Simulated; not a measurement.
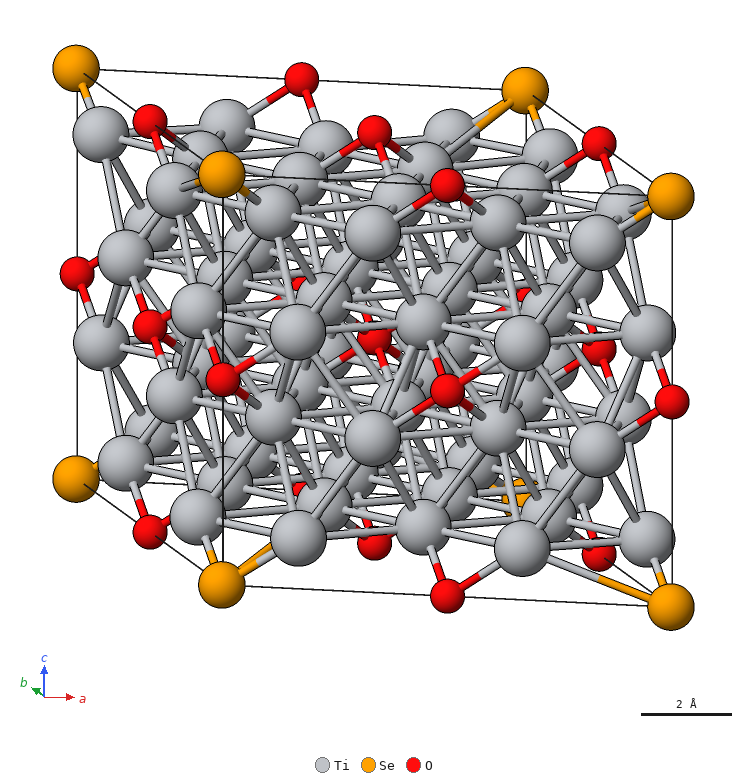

*The input geometry (ball-and-stick view of the cell of the calculation, seen slightly off an axis). An atom can appear more than once, as a periodic image.*

## Geometry relaxation of Ti48SeO7 (part 1 of 4)

Ti48SeO7 (defect cell, 56 atoms in the cell), computed with DFT PBE, scalar-relativistic, plane waves, PAW, spin-polarised.

The structure derives from an entry of the Crystallography Open Database.

### Input file
```yaml
crystal:
  lattice:
    - [10.26, 0.0, 0.0]
    - [-5.13, 8.885421, 0.0]
    - [0.0, 0.0, 9.48]
  atoms:
    - { symbol: Ti, position: [0.167336581, -0.0026833834, 0.1236551024], spin: 0.5 }
    - { symbol: Ti, position: [0.1665, 0.0, 0.625] }
    - { symbol: Ti, position: [0.1665, 0.5, 0.125] }
    - { symbol: Ti, position: [0.1665, 0.5, 0.625] }
    - { symbol: Ti, position: [0.6665, 0.0, 0.125] }
    - { symbol: Ti, position: [0.6665, 0.0, 0.625] }
    - { symbol: Ti, position: [0.6665, 0.5, 0.125] }
    - { symbol: Ti, position: [0.6665, 0.5, 0.625] }
    - { symbol: Ti, position: [-0.0032735036, 0.1622154441, 0.1235924875], spin: 0.5 }
    - { symbol: Ti, position: [0.0, 0.1665, 0.625] }
    - { symbol: Ti, position: [0.0, 0.6665, 0.125] }
    - { symbol: Ti, position: [0.0, 0.6665, 0.625] }
    - { symbol: Ti, position: [0.5, 0.1665, 0.125] }
    - { symbol: Ti, position: [0.5, 0.1665, 0.625] }
    - { symbol: Ti, position: [0.5, 0.6665, 0.125] }
    - { symbol: Ti, position: [0.5, 0.6665, 0.625] }
    - { symbol: Ti, position: [0.3335, 0.3335, 0.125] }
    - { symbol: Ti, position: [0.3335, 0.3335, 0.625] }
    - { symbol: Ti, position: [0.3335, 0.8335, 0.125] }
    - { symbol: Ti, position: [0.3335, 0.8335, 0.625] }
    - { symbol: Ti, position: [0.8335, 0.3335, 0.125] }
    - { symbol: Ti, position: [0.8335, 0.3335, 0.625] }
    - { symbol: Ti, position: [0.8258598512, 0.8289203526, 0.1250108021], spin: 0.5 }
    - { symbol: Ti, position: [0.8335, 0.8335, 0.625] }
    - { symbol: Ti, position: [0.0, 0.3335, 0.375] }
    - { symbol: Ti, position: [0.0, 0.3335, 0.875] }
    - { symbol: Ti, position: [0.0, 0.8335, 0.375] }
    - { symbol: Ti, position: [0.001126471, 0.8407074928, 0.8806087053], spin: 0.5 }
    - { symbol: Ti, position: [0.5, 0.3335, 0.375] }
    - { symbol: Ti, position: [0.5, 0.3335, 0.875] }
    - { symbol: Ti, position: [0.5, 0.8335, 0.375] }
    - { symbol: Ti, position: [0.5, 0.8335, 0.875] }
    - { symbol: Ti, position: [0.3335, 0.0, 0.375] }
    - { symbol: Ti, position: [0.3335, 0.0, 0.875] }
    - { symbol: Ti, position: [0.3335, 0.5, 0.375] }
    - { symbol: Ti, position: [0.3335, 0.5, 0.875] }
    - { symbol: Ti, position: [0.8335, 0.0, 0.375] }
    - { symbol: Ti, position: [0.8338147486, 3.26715e-05, 0.8782339666], spin: 0.5 }
    - { symbol: Ti, position: [0.8335, 0.5, 0.375] }
    - { symbol: Ti, position: [0.8335, 0.5, 0.875] }
    - { symbol: Ti, position: [0.1665, 0.1665, 0.375] }
    - { symbol: Ti, position: [0.1663979266, 0.1692589294, 0.871579411], spin: 0.5 }
    - { symbol: Ti, position: [0.1665, 0.6665, 0.375] }
    - { symbol: Ti, position: [0.1665, 0.6665, 0.875] }
    - { symbol: Ti, position: [0.6665, 0.1665, 0.375] }
    - { symbol: Ti, position: [0.6665, 0.1665, 0.875] }
    - { symbol: Ti, position: [0.6665, 0.6665, 0.375] }
    - { symbol: Ti, position: [0.6665, 0.6665, 0.875] }
    - { symbol: Se, position: [-0.0016779451, 0.0026612656, -0.000377023], spin: 0.5 }
    - { symbol: O, position: [0.0, 0.0, 0.5] }
    - { symbol: O, position: [0.0, 0.5, 0.0] }
    - { symbol: O, position: [0.0, 0.5, 0.5] }
    - { symbol: O, position: [0.5, 0.0, 0.0] }
    - { symbol: O, position: [0.5, 0.0, 0.5] }
    - { symbol: O, position: [0.5, 0.5, 0.0] }
    - { symbol: O, position: [0.5, 0.5, 0.5] }
magnetization:
  spin_polarized: true
basis:
  ecutwfc: 420
  fft_grid_basis: typed
kpoints:
  mp_grid: { grid: [3, 3, 1] }
hamiltonian:
  xc: pbe
  pseudopotentials: { kind: paw }
scf:
  occupations: { method: gaussian, width: 0.05 }
output:
  forces: true
  stress: false
  eigenvalues: false
  bader: false
  write_density: false
  volumetric_format: npy
  populations: true
relax:
  adjacent_minimum: "off"
  max_steps: 30
  f_tol: 0.05
```

Command:
```bash
dft run input.yaml --threads 8 --pin off --max-ram 16384MiB --backend cpu --events-out ev --progress --plain --runs-dir out
```

### What the program printed
```
settings of this run that can trade accuracy for cost: output.eigenvalues: false. Do not mix this run's numbers with those of runs without the same settings; the input reference describes each key
Engine: dft, aarch64-unknown-linux-gnu
Pseudopotentials: kind: paw
Pseudopotential: Ti, paw, valence charge 12, recommended cutoff 420 eV (normal), Ti.paw
Pseudopotential: Se, paw, valence charge 16, recommended cutoff 420 eV (normal), Se.paw
Pseudopotential: O, paw, valence charge 6, recommended cutoff 420 eV (normal), O.paw
Functional definition: PBE
  parameter kappa = 0.804
  parameter beta = 0.06672455060314922
  exchange = pbe_x(kappa = kappa, mu = beta*pi^2/3)
  correlation = pbe_c(beta = beta)
Crystal: 56 atoms, lattice volume = 864.239 Å³
Basis set: ecut = 420 eV, 16855 PW (Γ), exchange–correlation on 144×144×128 points (8 copies of the dense FFT grid, shifted against one another)
Bands: 383, of which v1, the nominal top of the filled ones, is band 317 counted from 1 (316 counted from 0)
Symmetry: 1 space group operations
Space group: P1 (ITA 1), of the structure as read, at distance tolerance 9.5e-5 Å
Magnetic group: BNS 1.1 (UNI 1), of the structure as read, at distance tolerance 9.5e-5 Å
k-points: 5 of 9 (time reversal used)
Non-local potential: Ti, projectors of the file, l = 0: 3, l = 1: 2, l = 2: 3, l = 3: 1
Non-local potential: Se, projectors of the file, l = 0: 2, l = 1: 2, l = 2: 3, l = 3: 1
Non-local potential: O, projectors of the file, l = 0: 2, l = 1: 2, l = 2: 1
PAW form: soft (Blöchl's): semilocal exchange-correlation on the pseudo side does not see the compensation charge
PAW one-centre angular grid: Ti, 590 points (default); XC on 64 Gauss nodes
PAW one-centre angular grid: Se, 590 points (default); XC on 64 Gauss nodes
PAW one-centre angular grid: O, 110 points (default); XC on 64 Gauss nodes
Initial density: superposition of atomic densities (chi_scale 0.1, normalization cell, long waves kept (reshape's long-wave potential 0.11 eV rms))
Starting moments: Σ|m| = 3.5 μB on 7 of 56 sites
Initial wavefunctions: pseudopotential atomic-orbital guess
Functional: x = pbe(κ = 0.804, μ = 0.2195149727645171), c = pbe(β = 0.06672455060314922)
SCF iter   1: F=—  HF=-129459.488563 eV  |F-HF|=—  |Δ(HF+E_count)|=         —  Δρ=5.09e-2 (↑5.05e-2 ↓5.09e-2)  dr2=1.53e2  dr2_m=2.82e-1  M=0.755 μB ∫|m|=2.364 μB  β_m=0.30  ethr=3.10e-3  ⟨swp⟩=7.1  Hψ=16858  notcnv=0
Mixer restart at iter 1: flushing history
preconditioner: auto → Kerker (q_TF=auto, 2.591 Å⁻¹)  [metal: Δε(μ)=0.004 eV  Ē_g=4.138 eV  σ=0.050 eV  W_gap=0.05  n_scr=252 (ndim 8)  ℏωp=19.6 eV  f_vac=0.000  D(μ)=33.32/eV (n_scr^D=276)]
spin=Collinear: Kerker preconditioning applied to the charge; magnetization (m = ρ↑ − ρ↓) channel mixes plain (no charge-response kernel on spin).
SCF iter   2: F=—  HF=-129444.361856 eV  |F-HF|=—  |Δ(HF+E_count)|=    1.51e1  Δρ=2.20e-2 (↑2.11e-2 ↓2.20e-2)  dr2=4.74e1  dr2_m=1.79e-1  M=0.427 μB ∫|m|=2.272 μB  β_m=0.40  ethr=3.10e-3  ⟨swp⟩=3.1  Hψ=5976  notcnv=0  defer=459
SCF iter   3: F=—  HF=-129442.516084 eV  |F-HF|=—  |Δ(HF+E_count)|=    1.85e0  Δρ=1.16e-2 (↑1.09e-2 ↓1.16e-2)  dr2=1.73e1  dr2_m=6.70e-2  M=0.176 μB ∫|m|=1.882 μB  β_m=0.59  ethr=3.10e-3  ⟨swp⟩=2.5  Hψ=5799  notcnv=0  defer=484
SCF iter   4: F=—  HF=-129440.454701 eV  |F-HF|=—  |Δ(HF+E_count)|=    2.06e0  Δρ=7.69e-3 (↑7.69e-3 ↓7.54e-3)  dr2=4.15e0  dr2_m=6.68e-3  M=-0.015 μB ∫|m|=1.088 μB  β_m=0.58  ethr=2.73e-3  ⟨swp⟩=2.2  Hψ=5697  notcnv=0  defer=495
SCF iter   5: F=—  HF=-129440.194199 eV  |F-HF|=—  |Δ(HF+E_count)|=   2.61e-1  Δρ=6.23e-3 (↑6.23e-3 ↓5.94e-3)  dr2=3.24e0  dr2_m=2.89e-3  M=-0.133 μB ∫|m|=0.896 μB  β_m=0.51  ethr=6.54e-4  ⟨swp⟩=3.0  Hψ=5468  notcnv=0  defer=523
SCF iter   6: F=—  HF=-129440.230094 eV  |F-HF|=—  |Δ(HF+E_count)|=   3.59e-2  Δρ=1.92e-3 (↑1.92e-3 ↓1.51e-3)  dr2=1.77e-1  dr2_m=1.51e-3  M=-0.131 μB ∫|m|=0.714 μB  β_m=0.64  ethr=5.11e-4  ⟨swp⟩=2.0  Hψ=4385  notcnv=0  defer=523
SCF iter   7: F=—  HF=-129440.302278 eV  |F-HF|=—  |Δ(HF+E_count)|=         —  Δρ=1.93e-3 (↑1.93e-3 ↓1.88e-3)  dr2=3.49e-1  dr2_m=1.47e-3  M=-0.216 μB ∫|m|=0.503 μB  β_m=0.64  ethr=2.79e-5  ⟨swp⟩=2.0  Hψ=5052  notcnv=0  defer=523
SCF iter   8: F=—  HF=-129440.292442 eV  |F-HF|=—  |Δ(HF+E_count)|=   9.84e-3  Δρ=1.33e-3 (↑1.30e-3 ↓1.33e-3)  dr2=1.57e-1  dr2_m=3.69e-4  M=-0.250 μB ∫|m|=0.390 μB  β_m=0.52  ethr=2.79e-5  ⟨swp⟩=2.0  Hψ=5029  notcnv=0  defer=523
SCF iter   9: F=—  HF=-129440.288027 eV  |F-HF|=—  |Δ(HF+E_count)|=   4.41e-3  Δρ=6.23e-4 (↑5.81e-4 ↓6.23e-4)  dr2=2.53e-2  dr2_m=2.15e-4  M=-0.262 μB ∫|m|=0.371 μB  β_m=0.59  ethr=2.48e-5  ⟨swp⟩=1.0  Hψ=3830  notcnv=0  defer=523
SCF iter  10: F=—  HF=-129440.287816 eV  |F-HF|=—  |Δ(HF+E_count)|=   2.12e-4  Δρ=3.00e-4 (↑2.51e-4 ↓3.00e-4)  dr2=6.40e-3  dr2_m=1.16e-4  M=-0.277 μB ∫|m|=0.358 μB  β_m=0.56  ethr=4.00e-6  ⟨swp⟩=2.0  Hψ=4507  notcnv=0  defer=523
SCF iter  11: F=—  HF=-129440.287871 eV  |F-HF|=—  |Δ(HF+E_count)|=   5.54e-5  Δρ=1.20e-4 (↑1.13e-4 ↓1.20e-4)  dr2=7.85e-4  dr2_m=3.75e-5  M=-0.300 μB ∫|m|=0.343 μB  β_m=0.56  ethr=1.01e-6  ⟨swp⟩=1.7  Hψ=4117  notcnv=0  defer=523
SCF iter  12: F=—  HF=-129440.287889 eV  |F-HF|=—  |Δ(HF+E_count)|=   1.77e-5  Δρ=7.95e-5 (↑6.90e-5 ↓7.95e-5)  dr2=4.01e-4  dr2_m=1.62e-5  M=-0.317 μB ∫|m|=0.343 μB  β_m=0.53  ethr=1.24e-7  ⟨swp⟩=2.0  Hψ=4581  notcnv=0  defer=523
SCF iter  13: F=—  HF=-129440.287897 eV  |F-HF|=—  |Δ(HF+E_count)|=   8.60e-6  Δρ=4.20e-5 (↑4.20e-5 ↓3.97e-5)  dr2=2.76e-5  dr2_m=1.04e-5  M=-0.334 μB ∫|m|=0.353 μB  β_m=0.62  ethr=6.32e-8  ⟨swp⟩=2.0  Hψ=4210  notcnv=0  defer=523
SCF iter  14: F=—  HF=-129440.287912 eV  |F-HF|=—  |Δ(HF+E_count)|=   1.50e-5  Δρ=3.78e-5 (↑3.77e-5 ↓3.78e-5)  dr2=3.90e-5  dr2_m=8.10e-6  M=-0.352 μB ∫|m|=0.368 μB  β_m=0.62  ethr=4.35e-9  ⟨swp⟩=2.0  Hψ=4858  notcnv=0  defer=523
SCF iter  15: F=—  HF=-129440.287931 eV  |F-HF|=—  |Δ(HF+E_count)|=   1.90e-5  Δρ=3.48e-5 (↑3.48e-5 ↓3.39e-5)  dr2=2.39e-5  dr2_m=7.05e-6  M=-0.383 μB ∫|m|=0.396 μB  β_m=0.77  ethr=4.35e-9  ⟨swp⟩=2.0  Hψ=4965  notcnv=0  defer=523
SCF iter  16: F=—  HF=-129440.287948 eV  |F-HF|=—  |Δ(HF+E_count)|=   1.70e-5  Δρ=3.89e-5 (↑3.89e-5 ↓3.41e-5)  dr2=3.55e-5  dr2_m=7.65e-6  M=-0.414 μB ∫|m|=0.427 μB  β_m=0.88  ethr=3.78e-9  ⟨swp⟩=2.0  Hψ=5036  notcnv=0  defer=523
SCF iter  17: F=—  HF=-129440.287990 eV  |F-HF|=—  |Δ(HF+E_count)|=   4.15e-5  Δρ=4.88e-5 (↑4.88e-5 ↓4.03e-5)  dr2=6.03e-5  dr2_m=1.01e-5  M=-0.483 μB ∫|m|=0.498 μB  β_m=0.94  ethr=3.78e-9  ⟨swp⟩=2.2  Hψ=6700  notcnv=0  defer=523
SCF iter  18: F=—  HF=-129440.288037 eV  |F-HF|=—  |Δ(HF+E_count)|=   4.74e-5  Δρ=5.40e-5 (↑5.40e-5 ↓5.23e-5)  dr2=1.05e-4  dr2_m=1.29e-5  M=-0.554 μB ∫|m|=0.571 μB  β_m=0.41  ethr=3.78e-9  ⟨swp⟩=2.3  Hψ=7027  notcnv=0  defer=523
SCF iter  19: F=-129440.288039 eV  HF=-129440.288089 eV  |F-HF|=4.97e-5  |Δ(HF+E_count)|=   5.17e-5  Δρ=5.89e-5 (↑4.85e-5 ↓5.89e-5)  dr2=7.04e-5  dr2_m=1.70e-5  M=-0.635 μB ∫|m|=0.655 μB  β_m=0.48  ethr=3.78e-9  ⟨swp⟩=2.2  Hψ=7033  notcnv=0  defer=523
SCF iter  20: F=-129440.288184 eV  HF=-129440.288183 eV  |F-HF|=4.78e-7  |Δ(HF+E_count)|=   9.43e-5  Δρ=6.27e-5 (↑5.15e-5 ↓6.27e-5)  dr2=2.44e-5  dr2_m=2.35e-5  M=-0.767 μB ∫|m|=0.792 μB  β_m=0.77  ethr=3.78e-9  ⟨swp⟩=3.0  Hψ=7553  notcnv=0  defer=523
SCF iter  21: F=-129440.288227 eV  HF=-129440.288407 eV  |F-HF|=1.81e-4  |Δ(HF+E_count)|=   2.24e-4  Δρ=7.31e-5 (↑7.31e-5 ↓6.36e-5)  dr2=2.09e-4  dr2_m=2.22e-5  M=-1.016 μB ∫|m|=1.052 μB  β_m=0.97  ethr=3.78e-9  ⟨swp⟩=3.0  Hψ=7970  notcnv=0  defer=523  recentre
SCF iter  22: F=-129440.288211 eV  HF=-129440.288219 eV  |F-HF|=7.75e-6  |Δ(HF+E_count)|=   1.89e-4  Δρ=5.29e-5 (↑4.99e-5 ↓5.29e-5)  dr2=2.62e-5  dr2_m=1.89e-5  M=-0.789 μB ∫|m|=0.815 μB  β_m=0.41  ethr=3.78e-9  ⟨swp⟩=3.0  Hψ=7721  notcnv=0  defer=523
SCF iter  23: F=-129440.288355 eV  HF=-129440.288348 eV  |F-HF|=7.42e-6  |Δ(HF+E_count)|=   1.29e-4  Δρ=5.10e-5 (↑4.98e-5 ↓5.10e-5)  dr2=1.10e-5  dr2_m=1.92e-5  M=-0.938 μB ∫|m|=0.970 μB  β_m=0.64  ethr=3.78e-9  ⟨swp⟩=3.0  Hψ=7609  notcnv=0  defer=523
SCF iter  24: F=-129440.288572 eV  HF=-129440.288567 eV  |F-HF|=4.90e-6  |Δ(HF+E_count)|=   2.20e-4  Δρ=4.01e-5 (↑4.01e-5 ↓3.70e-5)  dr2=7.02e-6  dr2_m=1.10e-5  M=-1.222 μB ∫|m|=1.267 μB  β_m=1.00  ethr=1.74e-9  ⟨swp⟩=3.2  Hψ=8168  notcnv=0  defer=523
SCF iter  25: F=-129440.288635 eV  HF=-129440.288650 eV  |F-HF|=1.58e-5  |Δ(HF+E_count)|=   8.29e-5  Δρ=2.88e-5 (↑2.51e-5 ↓2.88e-5)  dr2=2.12e-5  dr2_m=4.04e-6  M=-1.393 μB ∫|m|=1.449 μB  β_m=1.00  ethr=1.11e-9  ⟨swp⟩=3.0  Hψ=8149  notcnv=0  defer=523
SCF iter  26: F=-129440.288612 eV  HF=-129440.288659 eV  |F-HF|=4.68e-5  |Δ(HF+E_count)|=   8.29e-6  Δρ=3.51e-5 (↑3.43e-5 ↓3.51e-5)  dr2=5.39e-5  dr2_m=5.15e-6  M=-1.489 μB ∫|m|=1.552 μB  β_m=1.00  ethr=1.11e-9  ⟨swp⟩=3.1  Hψ=7710  notcnv=0  defer=523  recentre
SCF iter  27: F=-129440.288604 eV  HF=-129440.288658 eV  |F-HF|=5.39e-5  |Δ(HF+E_count)|=   1.20e-6  Δρ=3.44e-5 (↑2.77e-5 ↓3.44e-5)  dr2=5.86e-5  dr2_m=3.28e-6  M=-1.365 μB ∫|m|=1.421 μB  β_m=1.00  ethr=1.11e-9  ⟨swp⟩=3.0  Hψ=7932  notcnv=0  defer=523  recentre
SCF iter  28: F=-129440.288596 eV  HF=-129440.288673 eV  |F-HF|=7.77e-5  |Δ(HF+E_count)|=   1.58e-5  Δρ=3.99e-5 (↑3.99e-5 ↓2.72e-5)  dr2=8.30e-5  dr2_m=2.76e-6  M=-1.452 μB ∫|m|=1.512 μB  β_m=0.44  ethr=1.11e-9  ⟨swp⟩=3.0  Hψ=7653  notcnv=0  defer=523  recentre
SCF iter  29: F=-129440.288622 eV  HF=-129440.288664 eV  |F-HF|=4.20e-5  |Δ(HF+E_count)|=   9.26e-6  Δρ=3.32e-5 (↑2.21e-5 ↓3.32e-5)  dr2=4.61e-5  dr2_m=2.73e-6  M=-1.407 μB ∫|m|=1.464 μB  β_m=0.26  ethr=1.11e-9  ⟨swp⟩=1.0  Hψ=11306  notcnv=0
SCF iter  30: F=-129440.288675 eV  HF=-129440.288676 eV  |F-HF|=9.49e-7  |Δ(HF+E_count)|=   1.22e-5  Δρ=1.64e-5 (↑1.64e-5 ↓1.58e-5)  dr2=2.78e-6  dr2_m=1.84e-6  M=-1.441 μB ∫|m|=1.501 μB  β_m=0.49  ethr=1.11e-9  ⟨swp⟩=3.0  Hψ=9062  notcnv=0
SCF iter  31: F=-129440.288687 eV  HF=-129440.288688 eV  |F-HF|=1.15e-6  |Δ(HF+E_count)|=   1.15e-5  Δρ=1.50e-5 (↑1.50e-5 ↓1.30e-5)  dr2=2.55e-6  dr2_m=1.36e-6  M=-1.492 μB ∫|m|=1.556 μB  β_m=0.75  ethr=4.38e-10  ⟨swp⟩=3.0  Hψ=8468  notcnv=0
SCF iter  32: F=-129440.288688 eV  HF=-129440.288691 eV  |F-HF|=3.06e-6  |Δ(HF+E_count)|=   3.59e-6  Δρ=1.47e-5 (↑1.14e-5 ↓1.47e-5)  dr2=4.09e-6  dr2_m=9.61e-7  M=-1.510 μB ∫|m|=1.574 μB  β_m=0.87  ethr=4.02e-10  ⟨swp⟩=2.9  Hψ=7359  notcnv=0
SCF iter  33: F=-129440.288687 eV  HF=-129440.288695 eV  |F-HF|=8.51e-6  |Δ(HF+E_count)|=   4.00e-6  Δρ=1.35e-5 (↑1.35e-5 ↓1.17e-5)  dr2=9.14e-6  dr2_m=3.83e-7  M=-1.505 μB ∫|m|=1.568 μB  ethr=4.02e-10  ⟨swp⟩=3.0  Hψ=9704  notcnv=0
at 5 of the mixer's solves, the last at iteration 23, it left a direction of its history that read negative out of its fit and stepped the other way along it
SCF 1 converged in 33 iterations: F = -129440.288687 eV  dr2 = 9.14e-6
  greatest PAW one-centre occupation: 1.000 electrons in one spin orbital (limit 2), on the Se atom at site 48 (counted from 0), in its partial waves of l = 2
relax step   1: F+E_penalty+E_count = -129440.28868687 eV  Δ(F+E_penalty+E_count) = +0.000e0 eV  max|allowed force component| = 7.026e0 eV/Å  Δτ_max = 0.0000 Å  (33 SCF iters, dr2 threshold 6.25e-5 eV, accepted)
Initial density: handed on by an earlier stage of this run
Starting moments: Σ|m| = 3.5 μB on 7 of 56 sites; this step starts from the density that it was given
Initial wavefunctions: those handed on with the density
iter 1 solved again at ethr=1.10e-3 eV; its pass at ethr=3.10e-3 eV (dr2=6.98e0 eV) is discarded
```

Time and hardware: the run behind this (56 atoms in its input) took 19 min of wall time on 8 threads of Arm Neoverse V2, with a peak memory of 11 GiB. The host was shared, so the time is rough. The program was a development build.
